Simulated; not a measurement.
# CH7FGeSi: single points with varied inputs

Aim: run CH7FGeSi under a spread of inputs, and see what each costs and gives.

Computed with an electronic-structure code, Gaussian basis. Level: the settings change from run to run.

## (1) The relaxed structure

An earlier PBE0-D4 in a triple-zeta def2 set relaxation fixed the geometry.

SMILES `[CH3][GeH]([F])[SiH3]`, 11 atoms, charge 0, spin multiplicity 1.

Atoms are counted from 1 here; the program's logs count them from 0.

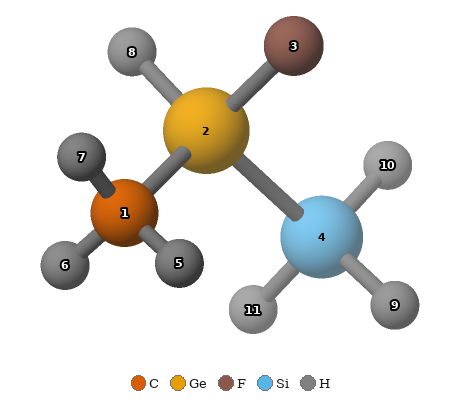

The structure; carbon orange, germanium amber, fluorine brown, silicon blue, hydrogen grey; atoms are numbered from 1 in the order of the file.

## (2) r2SCANh/6-31G*

Options: atoms shaken by 0.03 Å, D3(BJ) dispersion.

Contents of in.yaml:

```yaml
crystal:
  periodic: [false, false, false]
  atoms:
    - {symbol: C, position_ang: [-1.013066, 1.465141, -0.415900]}
    - {symbol: Ge, position_ang: [0.577270, 0.367825, -0.465414]}
    - {symbol: F, position_ang: [1.825483, 1.253157, 0.367871]}
    - {symbol: Si, position_ang: [0.450292, -1.723635, 0.742792]}
    - {symbol: H, position_ang: [-1.347172, 1.629221, 0.589078]}
    - {symbol: H, position_ang: [-1.819359, 0.943006, -0.987160]}
    - {symbol: H, position_ang: [-0.816217, 2.388042, -0.828711]}
    - {symbol: H, position_ang: [1.152246, 0.141900, -1.905384]}
    - {symbol: H, position_ang: [-0.011895, -1.491277, 2.148118]}
    - {symbol: H, position_ang: [1.720609, -2.375992, 0.755670]}
    - {symbol: H, position_ang: [-0.572348, -2.576560, 0.035139]}
basis:
  gaussian: {orbitals: "6-31G*"}
hamiltonian: {xc: {name: r2SCANh}, dispersion: d3bj}
output: {forces: true}
```

On the command line:

```
> dft run in.yaml --threads 4 --pin off --events-out ev --progress --plain --max-ram 10444MiB
```

The program printed, shortened:

```text
Warning: the engine holds no damping parameters fitted to this dispersion correction and functional, so the run takes those fitted to r2scanh beside the three-body term, which d3bj leaves out (hamiltonian.dispersion, under Limitations)
Functional definition: r2SCANh
  name "r2SCANh"
  cite "Bursch, Neugebauer, Ehlert & Grimme, J. Chem. Phys. 156, 134105 (2022) doi:10.1063/5.0086040"
  cite "Furness, Kaplan, Ning, Perdew & Sun, J. Phys. Chem. Lett. 11, 8208 (2020) doi:10.1021/acs.jpclett.0c02405"
  cite "Furness, Kaplan, Ning, Perdew & Sun, J. Phys. Chem. Lett. 11, 9248 (2020) doi:10.1021/acs.jpclett.0c03077"
  parent r2scan
[...]
966 factors; integrals over basis functions are off by at most 7.3e-4 eV
[...]
mean field -68253.10354677 eV, -2508.2552917284 hartree, gradient 8.9e-6 eV, S^2 0.000000; 0 other end points of the search recorded, 0 dependent functions left out
[...]
reference -68253.10355868 eV, -2508.2552921662 hartree; 34, 34 occupied and 64, 64 virtual orbitals, 966 factors
Total energy: -68253.16984840 eV, -2508.2577282687 hartree
Atom 0 at    -1.013066     1.465141    -0.415900 Å, force    -0.888484    -2.509720    -0.041321 eV/Å
Atom 1 at     0.577270     0.367825    -0.465414 Å, force     0.274640    -0.712450     0.064661 eV/Å
Atom 2 at     1.825483     1.253157     0.367871 Å, force     0.238083     0.289920     0.118504 eV/Å
Atom 3 at     0.450292    -1.723635     0.742792 Å, force    -1.483912     0.787262    -0.281721 eV/Å
Atom 4 at    -1.347172     1.629221     0.589078 Å, force    -0.202421    -0.108107     0.749755 eV/Å
Atom 5 at    -1.819359     0.943006    -0.987160 Å, force     0.493846     0.470177     0.369137 eV/Å
Atom 6 at    -0.816217     2.388042    -0.828711 Å, force     0.440126     2.226747    -1.241772 eV/Å
Atom 7 at     1.152246     0.141900    -1.905384 Å, force    -0.236299     0.113783     0.224500 eV/Å
Atom 8 at    -0.011895    -1.491277     2.148118 Å, force     0.062791    -0.043132    -0.175715 eV/Å
Atom 9 at     1.720609    -2.375992     0.755670 Å, force     1.046939    -0.585440     0.000829 eV/Å
Atom 10 at    -0.572348    -2.576560     0.035139 Å, force     0.254691     0.070960     0.213145 eV/Å
Dipole moment:    -0.415087    -0.102844    -0.176437 e Å
```

Wall time 3.2 s (4 threads of Arm Neoverse V1, shared host).

Largest force 2.663 eV/Å, dipole 2.22 D.

## (3) PBE0-DH/def2-SVP

Contents of in.yaml:

```yaml
crystal:
  periodic: [false, false, false]
  atoms:
    - {symbol: C, position_ang: [-1.020137, 1.435704, -0.418907]}
    - {symbol: Ge, position_ang: [0.583088, 0.336748, -0.457464]}
    - {symbol: F, position_ang: [1.813966, 1.270016, 0.378853]}
    - {symbol: Si, position_ang: [0.420584, -1.728872, 0.729591]}
    - {symbol: H, position_ang: [-1.337400, 1.600957, 0.610966]}
    - {symbol: H, position_ang: [-1.828242, 0.943500, -0.963430]}
    - {symbol: H, position_ang: [-0.814374, 2.398973, -0.887231]}
    - {symbol: H, position_ang: [1.120411, 0.174859, -1.895164]}
    - {symbol: H, position_ang: [-0.022032, -1.469542, 2.124273]}
    - {symbol: H, position_ang: [1.733686, -2.422246, 0.741714]}
    - {symbol: H, position_ang: [-0.584149, -2.596998, 0.057399]}
basis:
  gaussian: {orbitals: def2-SVP}
hamiltonian: {xc: {name: PBE0-DH}}
output: {forces: true}
```

Same command.

The program printed, shortened:

```text
Functional definition: PBE0-DH
  name "PBE0-DH"
  cite "Brémond & Adamo, J. Chem. Phys. 135, 024106 (2011) doi:10.1063/1.3604569"
  cite "Perdew, Burke & Ernzerhof, Phys. Rev. Lett. 77, 3865 (1996) doi:10.1103/PhysRevLett.77.3865"
[...]
1116 factors; integrals over basis functions are off by at most 1.3e-3 eV
[...]
mean field -68231.37049393 eV, -2507.4566167678 hartree, gradient 3.2e-6 eV, S^2 0.000000; 0 other end points of the search recorded, 0 dependent functions left out
16 core orbitals not correlated: weight in the atoms' cores, before any rotation towards them, 1.000 or more for the frozen orbitals, at most 0.000 for the correlated occupied ones
reference -68231.37051371 eV, -2507.4566174950 hartree; 18, 18 occupied and 79, 79 virtual orbitals, 1116 factors
second order -22.26343410 eV of doubles, -0.00000000 eV of singles
[...]
Atom 1 at     0.583088     0.336748    -0.457464 Å, force     0.078064     0.156673    -0.002995 eV/Å
Atom 2 at     1.813966     1.270016     0.378853 Å, force    -0.112898    -0.104538    -0.070543 eV/Å
Atom 3 at     0.420584    -1.728872     0.729591 Å, force    -0.003802     0.088373    -0.056475 eV/Å
Atom 4 at    -1.337400     1.600957     0.610966 Å, force    -0.053034     0.034849     0.166381 eV/Å
Atom 5 at    -1.828242     0.943500    -0.963430 Å, force    -0.131840    -0.066922    -0.083751 eV/Å
Atom 6 at    -0.814374     2.398973    -0.887231 Å, force     0.032375     0.158108    -0.070190 eV/Å
Atom 7 at     1.120411     0.174859    -1.895164 Å, force    -0.063107    -0.006143     0.124640 eV/Å
Atom 8 at    -0.022032    -1.469542     2.124273 Å, force    -0.005109     0.003325     0.020586 eV/Å
Atom 9 at     1.733686    -2.422246     0.741714 Å, force     0.020227    -0.010047     0.000938 eV/Å
Atom 10 at    -0.584149    -2.596998     0.057399 Å, force    -0.016020    -0.016162    -0.008502 eV/Å
Dipole moment:    -0.431842    -0.169635    -0.178558 e Å
```

It took 4.8 s on 4 threads of Arm Neoverse V1, shared host; peak memory 0.29 GiB.

Largest force 0.349 eV/Å, dipole 2.39 D.

## (4) r2SCAN50/aug-cc-pVTZ

Set apart from the defaults: a grid of angular degree 47, high accuracy.

in.yaml: that of step 3 with these lines changed.

```diff
@@ -15,4 +15,5 @@
 basis:
-  gaussian: {orbitals: def2-SVP}
-hamiltonian: {xc: {name: PBE0-DH}}
+  gaussian: {orbitals: aug-cc-pVTZ, final_grid: {core_spheres: 20, valence_spheres: 16, degree: 47}}
+hamiltonian: {xc: {name: r2SCAN50}}
+accuracy: high
 output: {forces: true}
```

The command is unchanged.

The program printed, shortened:

```text
Functional definition: r2SCAN50
  name "r2SCAN50"
  cite "Bursch, Neugebauer, Ehlert & Grimme, J. Chem. Phys. 156, 134105 (2022) doi:10.1063/5.0086040"
  cite "Furness, Kaplan, Ning, Perdew & Sun, J. Phys. Chem. Lett. 11, 8208 (2020) doi:10.1021/acs.jpclett.0c02405"
  cite "Furness, Kaplan, Ning, Perdew & Sun, J. Phys. Chem. Lett. 11, 9248 (2020) doi:10.1021/acs.jpclett.0c03077"
  parent r2scan
[...]
5501 factors; integrals over basis functions are off by at most 4.3e-9 eV
[...]
mean field -68263.27879669 eV, -2508.6292252663 hartree, gradient 5.3e-8 eV, S^2 0.000000; 0 other end points of the search recorded, 0 dependent functions left out
[...]
reference -68263.27879828 eV, -2508.6292253245 hartree; 34, 34 occupied and 328, 328 virtual orbitals, 5501 factors
Total energy: -68263.27879828 eV, -2508.6292253245 hartree
[...]
Atom 1 at     0.583088     0.336748    -0.457464 Å, force     0.284372     0.392286     0.136192 eV/Å
Atom 2 at     1.813966     1.270016     0.378853 Å, force    -0.495644    -0.366596    -0.339707 eV/Å
Atom 3 at     0.420584    -1.728872     0.729591 Å, force     0.005162    -0.060749     0.039683 eV/Å
Atom 4 at    -1.337400     1.600957     0.610966 Å, force     0.098853    -0.049997    -0.309994 eV/Å
Atom 5 at    -1.828242     0.943500    -0.963430 Å, force     0.247147     0.145040     0.164099 eV/Å
Atom 6 at    -0.814374     2.398973    -0.887231 Å, force    -0.059796    -0.292187     0.143031 eV/Å
Atom 7 at     1.120411     0.174859    -1.895164 Å, force    -0.084829     0.037583     0.262282 eV/Å
Atom 8 at    -0.022032    -1.469542     2.124273 Å, force     0.051937    -0.028542    -0.166940 eV/Å
Atom 9 at     1.733686    -2.422246     0.741714 Å, force    -0.156981     0.085043    -0.003309 eV/Å
Atom 10 at    -0.584149    -2.596998     0.057399 Å, force     0.118481     0.108116     0.075072 eV/Å
Dipole moment:    -0.449871    -0.205093    -0.179388 e Å
```

Run time: 68 s. Hardware: 4 threads of Arm Neoverse V1, shared host; peak memory 4.6 GiB.

Largest force 0.704 eV/Å, dipole 2.53 D.

## (5) r2SCAN/pcseg-2

in.yaml: that of step 4 with these lines changed.

```diff
@@ -15,5 +15,3 @@
 basis:
-  gaussian: {orbitals: aug-cc-pVTZ, final_grid: {core_spheres: 20, valence_spheres: 16, degree: 47}}
-hamiltonian: {xc: {name: r2SCAN50}}
-accuracy: high
-output: {forces: true}
+  gaussian: {orbitals: pcseg-2}
+hamiltonian: {xc: {name: r2SCAN}}
```

Launched as before.

The program printed:

```text
Functional definition: r2SCAN
  name "r2SCAN"
  cite "Furness, Kaplan, Ning, Perdew & Sun, J. Phys. Chem. Lett. 11, 8208 (2020) doi:10.1021/acs.jpclett.0c02405"
  cite "Furness, Kaplan, Ning, Perdew & Sun, J. Phys. Chem. Lett. 11, 9248 (2020) doi:10.1021/acs.jpclett.0c03077"
  parent r2scan
  parameter k0 = 0.174
  parameter k1 = 0.065
  parameter a1 = 4.9479
  exchange = r2scan_x(k0 = k0, k1 = k1, a1 = a1)
  correlation = r2scan_c
1309 factors; their error is unknown
mean field evaluation 1: about -68256.1814 eV, gradient 6.8e1 eV
mean field evaluation 2: about -68243.4229 eV, gradient 1.0e2 eV
mean field evaluation 4: about -68265.1644 eV, gradient 8.3e0 eV
mean field evaluation 8: about -68265.2439 eV, gradient 3.3e-1 eV
mean field evaluation 16: about -68265.2440 eV, gradient 1.4e-5 eV
mean field -68265.24403409 eV, -2508.7014464084 hartree, gradient 1.4e-5 eV, S^2 0.000000; 0 other end points of the search recorded, 0 dependent functions left out
reference -68265.24405332 eV, -2508.7014471153 hartree; 34, 34 occupied and 201, 201 virtual orbitals, 1309 factors
Total energy: -68265.24405332 eV, -2508.7014471153 hartree
```

It took 3.9 s on 4 threads of Arm Neoverse V1, shared host; peak memory 0.32 GiB.

## (6) wB97/def2-SVP

Set apart from the defaults: coordinates scaled by 1.25, density fitting with def2-universal-jkfit.

Contents of in.yaml:

```yaml
crystal:
  periodic: [false, false, false]
  atoms:
    - {symbol: C, position_ang: [-1.275172, 1.794630, -0.523633]}
    - {symbol: Ge, position_ang: [0.728860, 0.420935, -0.571830]}
    - {symbol: F, position_ang: [2.267458, 1.587521, 0.473566]}
    - {symbol: Si, position_ang: [0.525730, -2.161090, 0.911988]}
    - {symbol: H, position_ang: [-1.671750, 2.001197, 0.763707]}
    - {symbol: H, position_ang: [-2.285303, 1.179375, -1.204287]}
    - {symbol: H, position_ang: [-1.017967, 2.998716, -1.109039]}
    - {symbol: H, position_ang: [1.400513, 0.218574, -2.368955]}
    - {symbol: H, position_ang: [-0.027540, -1.836927, 2.655342]}
    - {symbol: H, position_ang: [2.167107, -3.027808, 0.927142]}
    - {symbol: H, position_ang: [-0.730186, -3.246247, 0.071748]}
basis:
  gaussian: {orbitals: def2-SVP, fitting: {mean_field: def2-universal-jkfit}}
hamiltonian: {xc: {name: wB97}}
output: {forces: true}
```

The command is unchanged.

The program printed, shortened:

```text
Functional definition: wB97
  name "wB97"
  cite "Chai & Head-Gordon, J. Chem. Phys. 128, 084106 (2008) doi:10.1063/1.2834918"
  cite "Becke, J. Chem. Phys. 107, 8554 (1997) doi:10.1063/1.475007"
[...]
  # The coefficients of nought are those of the uniform gas.
[...]
      + integral(e_c_pw_opposite_spin*poly(b97_u_opposite, 1, cos1, cos2, cos3, cos4))
672 factors; integrals over basis functions are off by at most 4.8e-1 eV
672 factors; integrals over basis functions are off by at most 1.2e-5 eV
[...]
mean field -68246.39590139 eV, -2508.0087903076 hartree, gradient 4.3e-5 eV, S^2 0.000000; 0 other end points of the search recorded, 0 dependent functions left out
[...]
reference -68246.39588959 eV, -2508.0087898738 hartree; 34, 34 occupied and 79, 79 virtual orbitals, 672 factors
Total energy: -68246.39588959 eV, -2508.0087898738 hartree
[...]
Atom 1 at     0.728860     0.420935    -0.571830 Å, force     1.144631     1.751855     0.488912 eV/Å
Atom 2 at     2.267458     1.587521     0.473566 Å, force    -3.147455    -2.389991    -2.156171 eV/Å
Atom 3 at     0.525730    -2.161090     0.911988 Å, force    -0.100043    -0.874371     0.556675 eV/Å
Atom 4 at    -1.671750     2.001197     0.763707 Å, force     1.473241    -0.775875    -4.415045 eV/Å
Atom 5 at    -2.285303     1.179375    -1.204287 Å, force     3.544729     1.992178     2.300039 eV/Å
Atom 6 at    -1.017967     2.998716    -1.109039 Å, force    -0.777244    -4.190002     2.012543 eV/Å
Atom 7 at     1.400513     0.218574    -2.368955 Å, force    -1.065883     0.368796     2.953384 eV/Å
Atom 8 at    -0.027540    -1.836927     2.655342 Å, force     1.012219    -0.553878    -3.210079 eV/Å
Atom 9 at     2.167107    -3.027808     0.927142 Å, force    -2.997194     1.628576    -0.059510 eV/Å
Atom 10 at    -0.730186    -3.246247     0.071748 Å, force     2.269128     2.006414     1.481469 eV/Å
Dipole moment:    -0.657600    -0.436881    -0.239109 e Å
```

Wall time 2.9 s (4 threads of Arm Neoverse V1, shared host); peak memory 0.28 GiB.

Largest force 4.719 eV/Å, dipole 3.96 D.

(Continued in part 2 of 2.)
